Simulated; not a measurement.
**Run report: TaAl7As8, geometry relaxation (part 1 of 3)**

System: TaAl7As8 (slab, 16 atoms in the cell).
Method: DFT PBE, scalar-relativistic, plane waves, PAW, spin-polarised.

The structure derives from an entry of the Crystallography Open Database. The input holds or restrains some coordinates. Forces given for the steps count only the free coordinates. It belongs to a series of runs on one base structure; here: Ta in place of Al, atoms relaxed. Figures and captions count atoms from 1; the log counts them from 0 in places.

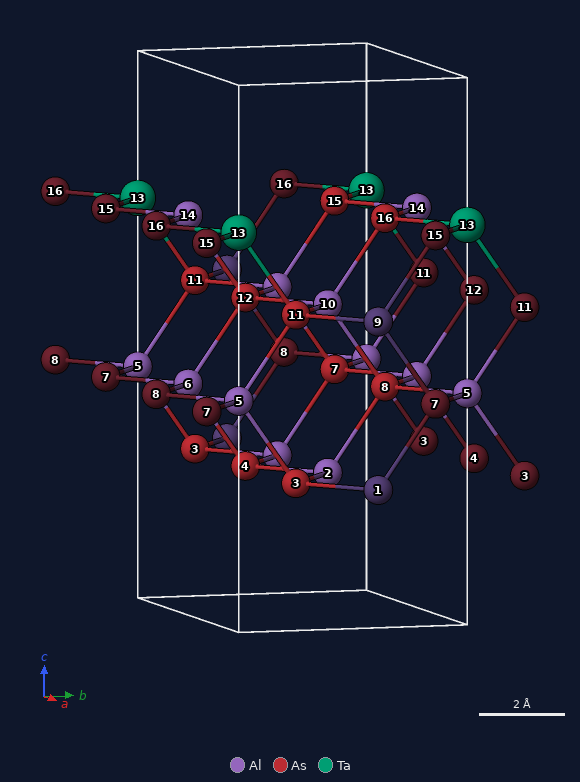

**Figure 1.** The input geometry (ball-and-stick view of the cell of the calculation, with the vacuum cut short, seen slightly off an axis; neighbours outside the cell are drawn fainter; atoms are numbered from 1 in the order of the input). An atom can appear more than once, as a periodic image.

## Summary

- outcome: converged under the restraints of the input
- electrons treated: 154
- free energy: −52543.6608 eV
- work function, top face: 4.53 eV
- work function, bottom face: 4.18 eV
- Fermi energy: −0.305 eV
- gap on the k-point mesh: 0.18 eV
- net moment of the cell: 0.00 μB
- integrated absolute moment: 0.00 μB
- final volume: 1087.82 Å³
- work function (upper face): 4.53 eV
- largest force (length of the vector) at the end, held atoms and coordinates included: 1.455 eV/Å
- hardware: 4 threads of Arm Neoverse V2, 24 GiB of memory available, shared host
- wall time: 27 min (CPU time 1.8 h)
- peak memory: 4.7 GiB

## Remarks

Warnings of the run: some starting moments were not kept. Spin–orbit coupling is left out, which matters for Ta.

## Input
```yaml
crystal:
  lattice:
    - [8.00558014, 0.0, 0.0]
    - [0.0, 5.6608, 0.0]
    - [0.0, 0.0, 24.0041850622]
  atoms:
    - { symbol: Al, position: [0.25, 0.5, 0.3749346198] }
    - { symbol: Al, position: [0.75, 0.5, 0.3749346198] }
    - { symbol: As, position: [0.0, 0.25, 0.3749346198] }
    - { symbol: As, position: [0.5, 0.25, 0.3749346198] }
    - { symbol: Al, position: [0.0, 0.0, 0.4583115399] }
    - { symbol: Al, position: [0.5, 0.0, 0.4583115399] }
    - { symbol: As, position: [0.25, 0.75, 0.4583115399] }
    - { symbol: As, position: [0.75, 0.75, 0.4583115399] }
    - { symbol: Al, position: [0.25, 0.5, 0.5416884601] }
    - { symbol: Al, position: [0.75, 0.5, 0.5416884601] }
    - { symbol: As, position: [0.0, 0.25, 0.5416884601] }
    - { symbol: As, position: [0.5, 0.25, 0.5416884601] }
    - { symbol: Ta, position: [0.0, 0.0, 0.6250653802], spin: 1.0 }
    - { symbol: Al, position: [0.5, 0.0, 0.6250653802] }
    - { symbol: As, position: [0.25, 0.75, 0.6250653802] }
    - { symbol: As, position: [0.75, 0.75, 0.6250653802] }
basis:
  ecutwfc: 420.0
  fft_grid_basis: typed
kpoints:
  mp_grid: { grid: [4, 5, 1] }
hamiltonian:
  xc: pbe
  pseudopotentials: { kind: paw }
scf:
  occupations: { method: gaussian, width: 0.05 }
output:
  forces: true
  eigenvalues: true
  populations: true
efield:
  axis: 3
  dipole_correction: true
  ramp_width: 0.04
magnetization:
  spin_polarized: true
relax:
  adjacent_minimum: "off"
  f_tol: 0.04
  max_steps: 40
  constraints: [{ sites: [0, 1, 2, 3, 4, 5, 6, 7] }]
```

Run as:
```bash
dft run input.yaml --threads 4 --pin off --max-ram 8847MiB --backend cpu --events-out ev --progress --plain --runs-dir out
```

## Log
```
Engine: dft, aarch64-unknown-linux-gnu
Pseudopotentials: kind: paw
Pseudopotential: Al, paw, valence charge 3, recommended cutoff 420 eV (normal), Al.paw
Pseudopotential: As, paw, valence charge 15, recommended cutoff 420 eV (normal), As.paw
Pseudopotential: Ta, paw, valence charge 13, recommended cutoff 420 eV (normal), Ta.paw
Functional definition: PBE
  parameter kappa = 0.804
  parameter beta = 0.06672455060314922
  exchange = pbe_x(kappa = kappa, mu = beta*pi^2/3)
  correlation = pbe_c(beta = beta)
Crystal: 16 atoms, lattice volume = 1087.821 Å³
Basis set: ecut = 420 eV, 21317 PW (Γ), exchange–correlation on 108×80×324 points (8 copies of the dense FFT grid, shifted against one another)
Bands: 94, of which v1, the nominal top of the filled ones, is band 77 counted from 1 (76 counted from 0)
Symmetry: 2 space group operations
k-points: 9 of 20 (time reversal used)
Non-local potential: Al, projectors of the file, l = 0: 2, l = 1: 2, l = 2: 1
Non-local potential: As, projectors of the file, l = 0: 2, l = 1: 2, l = 2: 3, l = 3: 1
Non-local potential: Ta, projectors of the file, l = 0: 3, l = 1: 2, l = 2: 2, l = 3: 1
PAW form: soft (Blöchl's): semilocal exchange-correlation on the pseudo side does not see the compensation charge
PAW one-centre angular grid: Al, 110 points (default); XC on 64 Gauss nodes
PAW one-centre angular grid: As, 590 points (default); XC on 64 Gauss nodes
PAW one-centre angular grid: Ta, 590 points (default); XC on 64 Gauss nodes
Initial density: superposition of atomic densities (neutral atoms: chi_scale 0, normalization atom)
Starting moments: Σ|m| = 1 μB on 1 of 16 sites
Initial wavefunctions: pseudopotential atomic-orbital guess
Functional: x = pbe(κ = 0.804, μ = 0.2195149727645171), c = pbe(β = 0.06672455060314922)
SCF iter   1: F=—  HF=-52546.303641 eV  |F-HF|=—  |Δ(HF+E_count)|=         —  Δρ=1.25e-2 (↑1.24e-2 ↓1.25e-2)  dr2=1.53e1  dr2_m=1.81e-2  M=1.048 μB ∫|m|=1.134 μB  β_m=1.00  ethr=3.10e-3  p=-0.000 e·Å  D=-2.29e-8 V/Å  ΔV_dip=0.00 eV  dr2_dipole=6.20e-2  V_vac-E_F(+/−)=5.14/5.14 eV  ⟨swp⟩=8.2  Hψ=7085  notcnv=0  defer=2
Mixer restart at iter 1: flushing history
efield: sawtooth ramp at fractional position 0.9800 (placed from the atoms, in the widest stretch of the axis that holds none; the zero of the levels goes with the place), width 0.0400; the density the first Hamiltonian is built on has a dipole p = -0.000 e·Å; the dipole correction subtracts the counter field D = -2.29e-8 V/Å, which shifts the + side's vacuum level by +0.00 eV against the − side's; the planar-averaged density in the ramp window peaks in size at 5.5e-7 e/Å³
preconditioner: auto → LDOS  [metal: Δε(μ)=0.017 eV  Ē_g=7.724 eV  σ=0.050 eV  W_gap=0.19  n_scr=140 (ndim 8)  ℏωp=9.1 eV  f_vac=0.584  D(μ)=7.37/eV (n_scr^D=18)]
spin=Collinear: LDOS preconditioning applied to the charge; magnetization (m = ρ↑ − ρ↓) channel mixes plain (no charge-response kernel on spin).
SCF iter   2: F=—  HF=-52544.080253 eV  |F-HF|=—  |Δ(HF+E_count)|=    2.22e0  Δρ=8.55e-3 (↑8.30e-3 ↓8.55e-3)  dr2=7.16e0  dr2_m=7.35e-3  M=1.207 μB ∫|m|=1.309 μB  β_m=0.96  ethr=3.10e-3  p=0.000 e·Å  D=2.14e-5 V/Å  ΔV_dip=-0.00 eV  dr2_dipole=7.13e-3  V_vac-E_F(+/−)=4.80/4.80 eV  ⟨swp⟩=3.0  Hψ=2255  notcnv=0  defer=176  κ⁻¹=1.0e0(r=1)
preconditioner: auto → Resta (q_TF=auto, 1.970 Å⁻¹)  ε∞=2.5  [insulator: Δε(μ)=0.065 eV  Ē_g=7.516 eV  σ=0.050 eV  W_gap=0.56  n_scr=140 (ndim 8)  ℏωp=9.1 eV  f_vac=0.587  D(μ)=7.41/eV (n_scr^D=20)  ε∞_Penn≈2.5  vacuum switching on, ρ_ref=4.1e-3 e/Å³]
spin=Collinear: Resta preconditioning applied to the charge; magnetization (m = ρ↑ − ρ↓) channel mixes plain (no charge-response kernel on spin).
density mixer auto → broyden: gapped, with many states about μ (density of states about μ 0.72 of a free-electron gas's, 140 screened modes)
SCF iter   3: F=—  HF=-52542.541224 eV  |F-HF|=—  |Δ(HF+E_count)|=    1.54e0  Δρ=2.99e-3 (↑2.99e-3 ↓2.77e-3)  dr2=5.59e-1  dr2_m=8.46e-3  M=1.718 μB ∫|m|=1.839 μB  β_m=1.00  ethr=3.10e-3  p=-0.081 e·Å  D=-1.34e-2 V/Å  ΔV_dip=0.32 eV  dr2_dipole=9.67e-2  V_vac-E_F(+/−)=4.22/3.90 eV  ⟨swp⟩=3.0  Hψ=2473  notcnv=1  defer=176  κ⁻¹=3.9e-2(r=2)
SCF iter   4: F=—  HF=-52542.550519 eV  |F-HF|=—  |Δ(HF+E_count)|=   9.30e-3  Δρ=2.40e-3 (↑2.40e-3 ↓2.03e-3)  dr2=4.47e-1  dr2_m=2.72e-3  M=1.600 μB ∫|m|=1.772 μB  β_m=1.00  ethr=3.63e-4  p=0.028 e·Å  D=4.62e-3 V/Å  ΔV_dip=-0.11 eV  dr2_dipole=1.11e-1  V_vac-E_F(+/−)=4.06/4.17 eV  ⟨swp⟩=3.4  Hψ=2119  notcnv=0  defer=170  κ⁻¹=1.8e-2(r=3)
SCF iter   5: F=—  HF=-52542.534508 eV  |F-HF|=—  |Δ(HF+E_count)|=   1.60e-2  Δρ=1.57e-3 (↑1.47e-3 ↓1.57e-3)  dr2=1.01e-1  dr2_m=6.09e-4  M=1.762 μB ∫|m|=1.920 μB  β_m=1.00  ethr=2.90e-4  p=-0.029 e·Å  D=-4.83e-3 V/Å  ΔV_dip=0.12 eV  dr2_dipole=4.51e-3  V_vac-E_F(+/−)=4.18/4.06 eV  ⟨swp⟩=2.9  Hψ=1982  notcnv=0  defer=171  κ⁻¹=4.5e-3(r=4)
SCF iter   6: F=—  HF=-52542.564382 eV  |F-HF|=—  |Δ(HF+E_count)|=         —  Δρ=7.21e-4 (↑6.58e-4 ↓7.21e-4)  dr2=1.25e-2  dr2_m=1.66e-3  M=1.899 μB ∫|m|=2.150 μB  β_m=1.00  ethr=6.56e-5  p=-0.012 e·Å  D=-1.93e-3 V/Å  ΔV_dip=0.05 eV  dr2_dipole=2.91e-6  V_vac-E_F(+/−)=4.12/4.07 eV  ⟨swp⟩=2.5  Hψ=2423  notcnv=0  defer=171  κ⁻¹=4.5e-3(r=4)
SCF iter   7: F=—  HF=-52542.578269 eV  |F-HF|=—  |Δ(HF+E_count)|=   1.39e-2  Δρ=4.56e-4 (↑4.56e-4 ↓4.00e-4)  dr2=9.96e-3  dr2_m=2.65e-4  M=1.901 μB ∫|m|=2.185 μB  β_m=1.00  ethr=8.09e-6  p=-0.007 e·Å  D=-1.16e-3 V/Å  ΔV_dip=0.03 eV  dr2_dipole=6.51e-4  V_vac-E_F(+/−)=4.11/4.08 eV  ⟨swp⟩=2.5  Hψ=2461  notcnv=0  defer=171  κ⁻¹=2.3e-4(r=5)
SCF iter   8: F=—  HF=-52542.579531 eV  |F-HF|=—  |Δ(HF+E_count)|=   1.26e-3  Δρ=2.09e-4 (↑2.06e-4 ↓2.09e-4)  dr2=2.14e-3  dr2_m=8.81e-5  M=1.905 μB ∫|m|=2.208 μB  β_m=1.00  ethr=6.47e-6  p=-0.009 e·Å  D=-1.44e-3 V/Å  ΔV_dip=0.03 eV  dr2_dipole=1.46e-5  V_vac-E_F(+/−)=4.10/4.07 eV  ⟨swp⟩=2.1  Hψ=2303  notcnv=0  defer=172  κ⁻¹=3.2e-5(r=6)
SCF iter   9: F=—  HF=-52542.580250 eV  |F-HF|=—  |Δ(HF+E_count)|=   7.19e-4  Δρ=8.86e-5 (↑8.47e-5 ↓8.86e-5)  dr2=7.72e-4  dr2_m=3.78e-5  M=1.903 μB ∫|m|=2.179 μB  β_m=1.00  ethr=1.39e-6  p=-0.006 e·Å  D=-1.06e-3 V/Å  ΔV_dip=0.03 eV  dr2_dipole=2.45e-4  V_vac-E_F(+/−)=4.08/4.06 eV  ⟨swp⟩=2.2  Hψ=2316  notcnv=0  defer=173  κ⁻¹=6.0e-6(r=7)
SCF iter  10: F=—  HF=-52542.580472 eV  |F-HF|=—  |Δ(HF+E_count)|=   2.22e-4  Δρ=4.47e-5 (↑4.47e-5 ↓4.13e-5)  dr2=8.81e-5  dr2_m=6.81e-6  M=1.902 μB ∫|m|=2.180 μB  β_m=1.00  ethr=5.02e-7  p=-0.003 e·Å  D=-4.71e-4 V/Å  ΔV_dip=0.01 eV  dr2_dipole=1.50e-5  V_vac-E_F(+/−)=4.08/4.06 eV  ⟨swp⟩=2.1  Hψ=2116  notcnv=0  defer=173  κ⁻¹=3.5e-6(r=8)
SCF iter  11: F=—  HF=-52542.580553 eV  |F-HF|=—  |Δ(HF+E_count)|=   8.06e-5  Δρ=3.10e-5 (↑3.10e-5 ↓2.39e-5)  dr2=3.79e-5  dr2_m=1.02e-6  M=1.902 μB ∫|m|=2.180 μB  β_m=1.00  ethr=5.72e-8  p=-0.001 e·Å  D=-2.29e-4 V/Å  ΔV_dip=0.01 eV  dr2_dipole=4.94e-6  V_vac-E_F(+/−)=4.07/4.07 eV  ⟨swp⟩=2.2  Hψ=2298  notcnv=0  defer=173  κ⁻¹=8.8e-7(r=8)
SCF iter  12: F=—  HF=-52542.580574 eV  |F-HF|=—  |Δ(HF+E_count)|=   2.11e-5  Δρ=1.45e-5 (↑1.40e-5 ↓1.45e-5)  dr2=1.11e-5  dr2_m=4.65e-7  M=1.902 μB ∫|m|=2.182 μB  β_m=1.00  ethr=2.46e-8  p=-0.000 e·Å  D=-5.99e-5 V/Å  ΔV_dip=0.00 eV  dr2_dipole=7.43e-7  V_vac-E_F(+/−)=4.07/4.07 eV  ⟨swp⟩=14.3  Hψ=8963  notcnv=0  κ⁻¹=9.5e-7(r=8)
SCF iter  13: F=—  HF=-52542.580583 eV  |F-HF|=—  |Δ(HF+E_count)|=   8.83e-6  Δρ=1.38e-5 (↑1.38e-5 ↓6.31e-6)  dr2=1.19e-5  dr2_m=4.05e-7  M=1.902 μB ∫|m|=2.181 μB  β_m=1.00  ethr=7.24e-9  p=-0.000 e·Å  D=-3.96e-6 V/Å  ΔV_dip=0.00 eV  dr2_dipole=1.17e-7  V_vac-E_F(+/−)=4.07/4.07 eV  ⟨swp⟩=6.8  Hψ=5737  notcnv=0  κ⁻¹=5.9e-7(r=8)
SCF iter  14: F=-52542.580576 eV  HF=-52542.580584 eV  |F-HF|=8.21e-6  |Δ(HF+E_count)|=   1.20e-6  Δρ=1.05e-5 (↑1.05e-5 ↓5.55e-6)  dr2=1.00e-5  dr2_m=1.29e-7  M=1.902 μB ∫|m|=2.180 μB  ethr=7.24e-9  p=-0.000 e·Å  D=-2.85e-5 V/Å  ΔV_dip=0.00 eV  dr2_dipole=4.68e-7  V_vac-E_F(+/−)=4.07/4.07 eV  ⟨swp⟩=4.7  Hψ=4708  notcnv=0
SCF 1 converged in 14 iterations: F = -52542.580576 eV  dr2 = 1.00e-5
  greatest PAW one-centre occupation: 0.999 electrons in one spin orbital (limit 2), on the Ta atom at site 12 (counted from 0), in its partial waves of l = 0
relax step   1: F+E_penalty+E_count = -52542.58057577 eV  Δ(F+E_penalty+E_count) = +0.000e0 eV  max|allowed force component| = 6.487e-1 eV/Å  Δτ_max = 0.0000 Å  (14 SCF iters, dr2 threshold 4.00e-5 eV, accepted)
Initial density: handed on by an earlier stage of this run
Starting moments: Σ|m| = 1 μB on 1 of 16 sites; this step starts from the density that it was given
Initial wavefunctions: those handed on with the density
iter 1 solved again at ethr=1.33e-4 eV; its pass at ethr=3.10e-3 eV (dr2=2.05e-1 eV) is discarded
SCF iter   1: F=—  HF=-52542.846691 eV  |F-HF|=—  |Δ(HF+E_count)|=         —  Δρ=2.46e-3 (↑2.46e-3 ↓2.27e-3)  dr2=1.93e-1  dr2_m=2.11e-2  M=1.943 μB ∫|m|=2.247 μB  β_m=1.00  ethr=1.33e-4  p=-0.000 e·Å  D=-2.84e-5 V/Å  ΔV_dip=0.00 eV  dr2_dipole=5.35e-4  V_vac-E_F(+/−)=4.04/4.04 eV  ⟨swp⟩=1.5  Hψ=5659  notcnv=0  defer=168
efield: sawtooth ramp at fractional position 0.9800 (handed on by an earlier solve), width 0.0400; the density the first Hamiltonian is built on has a dipole p = -0.000 e·Å; the dipole correction subtracts the counter field D = -2.84e-5 V/Å, which shifts the + side's vacuum level by +0.00 eV against the − side's; the planar-averaged density in the ramp window peaks in size at 4.7e-7 e/Å³
preconditioner: auto → LDOS  [metal: Δε(μ)=0.013 eV  Ē_g=7.152 eV  σ=0.050 eV  W_gap=0.15  n_scr=140 (ndim 8)  ℏωp=9.1 eV  f_vac=0.591  D(μ)=6.15/eV (n_scr^D=16)]
spin=Collinear: LDOS preconditioning applied to the charge; magnetization (m = ρ↑ − ρ↓) channel mixes plain (no charge-response kernel on spin).
SCF iter   2: F=—  HF=-52542.865240 eV  |F-HF|=—  |Δ(HF+E_count)|=   1.85e-2  Δρ=1.38e-3 (↑1.38e-3 ↓1.24e-3)  dr2=8.03e-2  dr2_m=8.18e-4  M=1.946 μB ∫|m|=2.272 μB  β_m=0.41  ethr=1.25e-4  p=-0.005 e·Å  D=-8.67e-4 V/Å  ΔV_dip=0.02 eV  dr2_dipole=3.23e-3  V_vac-E_F(+/−)=4.08/4.06 eV  ⟨swp⟩=2.7  Hψ=2859  notcnv=0  defer=172
density mixer auto → msr1: a metal under ldos (density of states about μ 0.63 of a free-electron gas's, 140 screened modes)
SCF iter   3: F=—  HF=-52542.852390 eV  |F-HF|=—  |Δ(HF+E_count)|=   1.29e-2  Δρ=7.69e-4 (↑6.97e-4 ↓7.69e-4)  dr2=2.29e-2  dr2_m=2.38e-3  M=1.939 μB ∫|m|=2.275 μB  β_m=0.70  ethr=5.21e-5  p=-0.004 e·Å  D=-6.58e-4 V/Å  ΔV_dip=0.02 eV  dr2_dipole=5.65e-3  V_vac-E_F(+/−)=4.09/4.07 eV  ⟨swp⟩=2.5  Hψ=2850  notcnv=0  defer=172
SCF iter   4: F=—  HF=-52542.860705 eV  |F-HF|=—  |Δ(HF+E_count)|=   8.31e-3  Δρ=1.49e-4 (↑1.21e-4 ↓1.49e-4)  dr2=3.94e-3  dr2_m=2.71e-5  M=1.924 μB ∫|m|=2.247 μB  β_m=0.67  ethr=1.48e-5  p=0.009 e·Å  D=1.50e-3 V/Å  ΔV_dip=-0.04 eV  dr2_dipole=1.23e-3  V_vac-E_F(+/−)=4.05/4.09 eV  ⟨swp⟩=2.5  Hψ=2771  notcnv=0  defer=172
SCF iter   5: F=—  HF=-52542.860657 eV  |F-HF|=—  |Δ(HF+E_count)|=   4.72e-5  Δρ=9.14e-5 (↑7.86e-5 ↓9.14e-5)  dr2=8.81e-4  dr2_m=3.63e-5  M=1.921 μB ∫|m|=2.238 μB  β_m=0.64  ethr=2.56e-6  p=0.013 e·Å  D=2.19e-3 V/Å  ΔV_dip=-0.05 eV  dr2_dipole=1.82e-4  V_vac-E_F(+/−)=4.04/4.09 eV  ⟨swp⟩=2.0  Hψ=2054  notcnv=0  defer=172
SCF iter   6: F=—  HF=-52542.860675 eV  |F-HF|=—  |Δ(HF+E_count)|=   1.73e-5  Δρ=4.63e-5 (↑3.79e-5 ↓4.63e-5)  dr2=9.70e-5  dr2_m=9.08e-6  M=1.919 μB ∫|m|=2.233 μB  β_m=0.68  ethr=5.72e-7  p=0.015 e·Å  D=2.49e-3 V/Å  ΔV_dip=-0.06 eV  dr2_dipole=3.89e-6  V_vac-E_F(+/−)=4.04/4.10 eV  ⟨swp⟩=2.0  Hψ=2070  notcnv=0  defer=172
iter 7 did not close the SCF: its close was put off for a magnetic moment that had not settled (scf_convergence_deferred on its scf_iter line)
SCF iter   7: F=-52542.860737 eV  HF=-52542.860729 eV  |F-HF|=8.59e-6  |Δ(HF+E_count)|=   5.41e-5  Δρ=2.48e-5 (↑1.97e-5 ↓2.48e-5)  dr2=1.99e-5  dr2_m=3.45e-6  M=1.917 μB ∫|m|=2.229 μB  β_m=0.78  ethr=1.71e-8  p=0.014 e·Å  D=2.41e-3 V/Å  ΔV_dip=-0.06 eV  dr2_dipole=1.32e-7  V_vac-E_F(+/−)=4.04/4.10 eV  ⟨swp⟩=13.2  Hψ=8201  notcnv=0
iter 8 did not close the SCF: its close was put off for a magnetic moment that had not settled (scf_convergence_deferred on its scf_iter line)
SCF iter   8: F=-52542.860738 eV  HF=-52542.860759 eV  |F-HF|=2.08e-5  |Δ(HF+E_count)|=   3.02e-5  Δρ=1.71e-5 (↑1.71e-5 ↓1.11e-5)  dr2=2.36e-5  dr2_m=1.23e-6  M=1.916 μB ∫|m|=2.227 μB  β_m=0.73  ethr=1.29e-8  p=0.014 e·Å  D=2.33e-3 V/Å  ΔV_dip=-0.06 eV  dr2_dipole=5.29e-6  V_vac-E_F(+/−)=4.04/4.09 eV  ⟨swp⟩=5.5  Hψ=6747  notcnv=0
iter 9 did not close the SCF: its close was put off for a magnetic moment that had not settled (scf_convergence_deferred on its scf_iter line)
SCF iter   9: F=-52542.860757 eV  HF=-52542.860764 eV  |F-HF|=7.25e-6  |Δ(HF+E_count)|=   4.87e-6  Δρ=8.78e-6 (↑8.78e-6 ↓5.04e-6)  dr2=7.17e-6  dr2_m=3.42e-7  M=1.915 μB ∫|m|=2.225 μB  β_m=0.77  ethr=1.29e-8  p=0.014 e·Å  D=2.27e-3 V/Å  ΔV_dip=-0.05 eV  dr2_dipole=2.70e-6  V_vac-E_F(+/−)=4.04/4.09 eV  ⟨swp⟩=4.9  Hψ=6104  notcnv=0
SCF iter  10: F=-52542.860764 eV  HF=-52542.860766 eV  |F-HF|=1.18e-6  |Δ(HF+E_count)|=   1.63e-6  Δρ=4.16e-6 (↑4.16e-6 ↓2.81e-6)  dr2=1.52e-6  dr2_m=7.66e-8  M=1.915 μB ∫|m|=2.224 μB  ethr=4.66e-9  p=0.013 e·Å  D=2.22e-3 V/Å  ΔV_dip=-0.05 eV  dr2_dipole=5.05e-7  V_vac-E_F(+/−)=4.04/4.09 eV  ⟨swp⟩=4.3  Hψ=4858  notcnv=0
SCF 2 converged in 10 iterations: F = -52542.860764 eV  dr2 = 1.52e-6
[... from here on the iterations of each SCF are left out, up to the last one ...]
relax step   2: F+E_penalty+E_count = -52542.86076434 eV  Δ(F+E_penalty+E_count) = -2.802e-1 eV  max|allowed force component| = 4.295e-1 eV/Å  Δτ_max = 0.1949 Å  (10 SCF iters, dr2 threshold 2.63e-5 eV, accepted)
[... from here on the SCF iterations and repeated set-up lines of each step are left out, up to the last step ...]
SCF 3 converged in 10 iterations: F = -52542.994907 eV  dr2 = 1.06e-6
relax step   3: F+E_penalty+E_count = -52542.99490691 eV  Δ(F+E_penalty+E_count) = -1.341e-1 eV  max|allowed force component| = 3.019e-1 eV/Å  Δτ_max = 0.1950 Å  (10 SCF iters, dr2 threshold 1.15e-5 eV, accepted)
SCF 4 converged in 9 iterations: F = -52543.039597 eV  dr2 = 1.08e-6
```
